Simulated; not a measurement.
# F interstitial in MgF₂: how the atoms around it move

An F interstitial in MgF₂, a crystal with space group P4₂/mnm: charge state −1, in a supercell of 73 atoms. The atoms were relaxed with PBEsol.

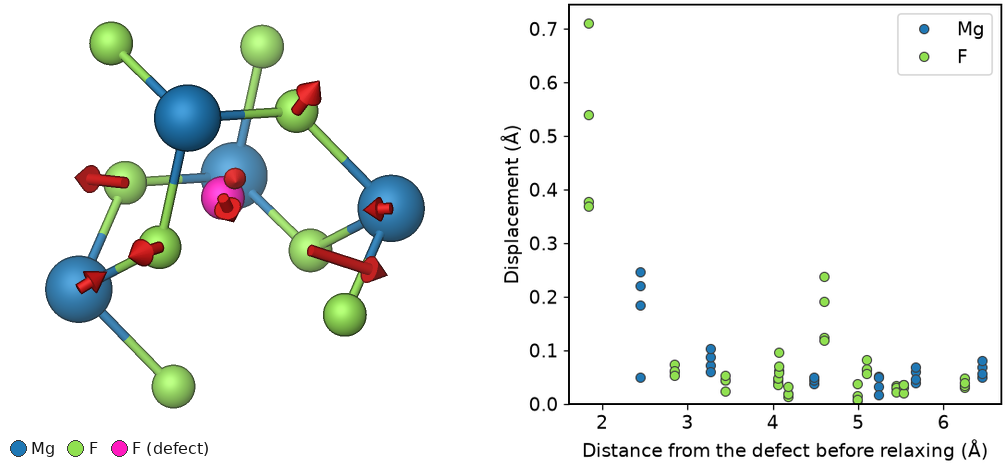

Left: the surroundings of the defect before relaxing, with arrows 2 times as long as the displacements. Right: how far each other atom moves.

The nearest neighbours of the F atom are four F. Their distance from it grows from 1.84 to 2.35 Å on average. They don't all do so alike: afterwards they lie between 2.29 and 2.40 Å away. Three Mg from farther out come as near as that, 2.06–2.19 Å away. F itself leaves the site's centre by 0.30 Å. The largest displacement of another atom is 0.71 Å; beyond 4.6 Å, half the shortest distance between a defect and its periodic image, no atom moves by more than 0.24 Å.

Cost of the run (relaxation of atoms, PBEsol, Mg24F49, 73 atoms, charge -1, k-mesh 1×1×1, cutoff 420 eV): 2.6 min of wall time on 4 threads of Arm Neoverse V1, shared host.
